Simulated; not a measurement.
# Relaxation around a Rb vacancy in Rb₂SiF₆

A Rb vacancy in Rb₂SiF₆, a crystal with space group Fm3̄m: charge state −1, in a supercell of 35 atoms. The atoms were relaxed with PBEsol.

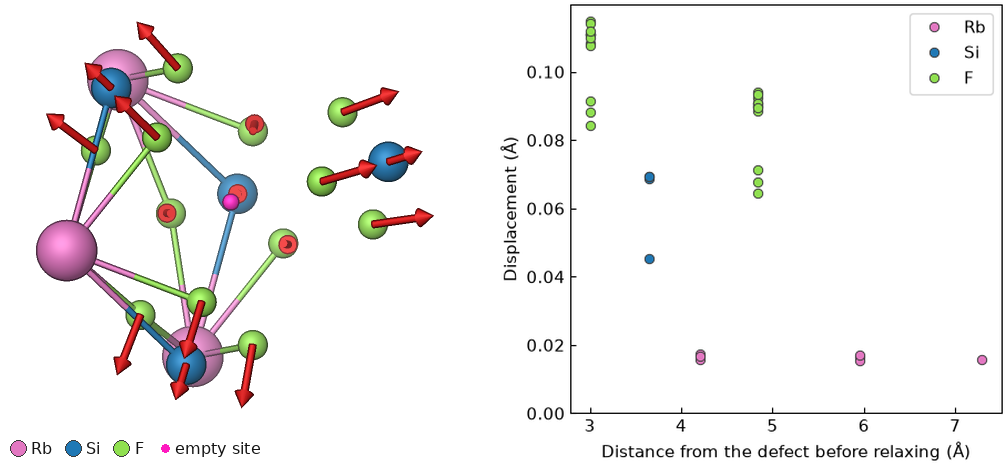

Left: the surroundings of the defect before relaxing, with arrows 13 times as long as the displacements. Right: how far each atom moves.

The nearest neighbours of the empty site are twelve F. Their distance from it grows from 3.00 to 3.10 Å on average. The largest displacement is 0.11 Å; beyond 4.2 Å, half the shortest distance between a defect and its periodic image, no atom moves by more than 0.10 Å.

Run time: 8.4 s on 4 threads of Arm Neoverse V2, shared host (relaxation of atoms, PBEsol, Rb7Si4F24, 35 atoms, charge -1, k-mesh 1×1×1, cutoff 420 eV).
